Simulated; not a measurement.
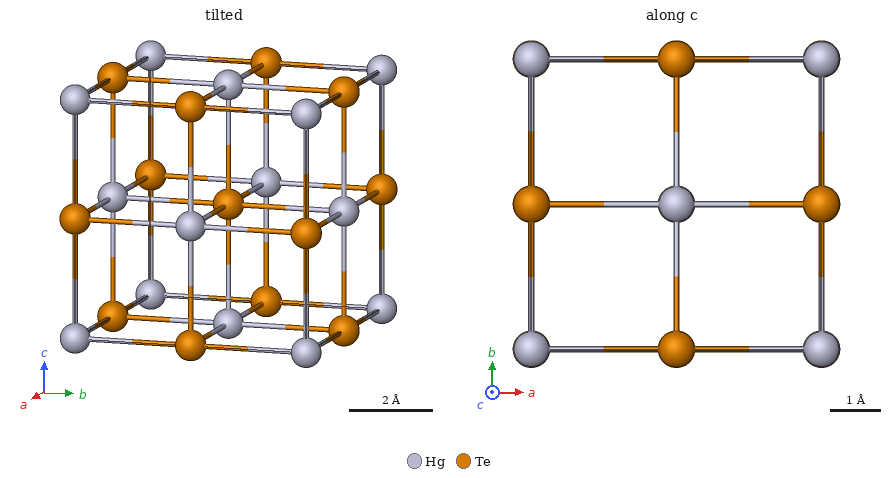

An orthographic ball-and-stick view of the structure, slightly off an axis and along the c axis. Atoms at the boundary of the conventional unit cell (the box) are drawn once for each face, edge or corner they touch.

Lattice parameters: a = 5.88 Å, b = 5.88 Å, c = 5.88 Å, α = 90.00°, β = 90.00°, γ = 90.00°.

What is the chemical formula?

HgTe. The cell holds 4 Hg, 4 Te, counting shared atoms by their share.

What kind of lattice is this?

Face-centred cubic.

Identify the space group.

Fm-3m (No. 225), with Hg on 4a and Te on 4b.

Its origin is a structure as deposited in the Crystallography Open Database. The cell was then strained or its atoms displaced on purpose. The atoms were relaxed in a fixed cell with DFT, PBE, plane-wave PAW, scalar-relativistic, frozen cores.

At this level of theory the cell isn't at rest (compressed, at 9 GPa), so its distances can differ from those at equilibrium, the more so the softer the solid.

Timing: the run behind this (2 atoms in its input) took 26 s of wall time on one thread of Intel Xeon at 2.5 GHz (Skylake/Cascade Lake), with a peak memory of 0.43 GiB. The host was shared, and the program was a development build.
